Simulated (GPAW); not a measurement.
# Reflectivity of AlAs

AlAs in the cubic space group F4̄3m; a = 5.733 Å. The run used PBE in GPAW, with local fields in the random-phase approximation (RPA), on a mesh of 14 × 14 × 14 k-points, with Lorentzian lines of 0.20 eV full width, widened afterwards by a Gaussian of 0.41 eV to dampen the ripples of the k-mesh. The curve follows from the dielectric function.

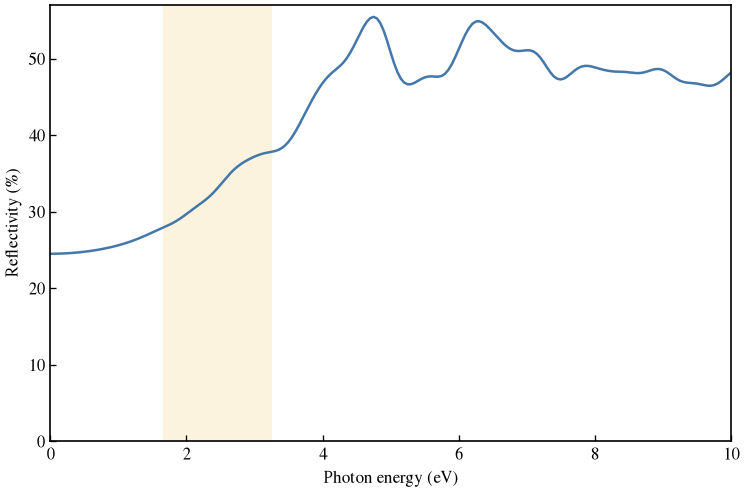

At normal incidence a surface in air reflects 25.6 % of light of 1.0 eV. Visible light is shaded.

Weak waves in the curves can still stem from the k-mesh. Excitons are missing, so measured absorption is stronger near its onset. The smallest gap of all, 1.50 eV on the mesh, is indirect; the weak absorption that sets in there needs phonons and is missing here. PBE as a rule gives too small gaps, so direct absorption probably starts at a higher energy in the real crystal.

Unless a measurement is named, the values are calculated.

Wall times in the study that this comes from, which may hold more runs than are used here (GPAW, PBE, AlAs, 2 atoms, cutoff 450 eV), all on 1 thread of Arm Neoverse V2, shared host:

| run | k-mesh | local-field cutoff | wall time |
| --- | --- | --- | --- |
| SCF | 7×7×7 | – | 2.6 s |
| states at fixed density | 14×14×14 | – | 47 s |
| dielectric function | 14×14×14 | 60 eV | 5.7 s |

Each time is that of one step. Some steps read the files of earlier runs, which need not all be listed here.
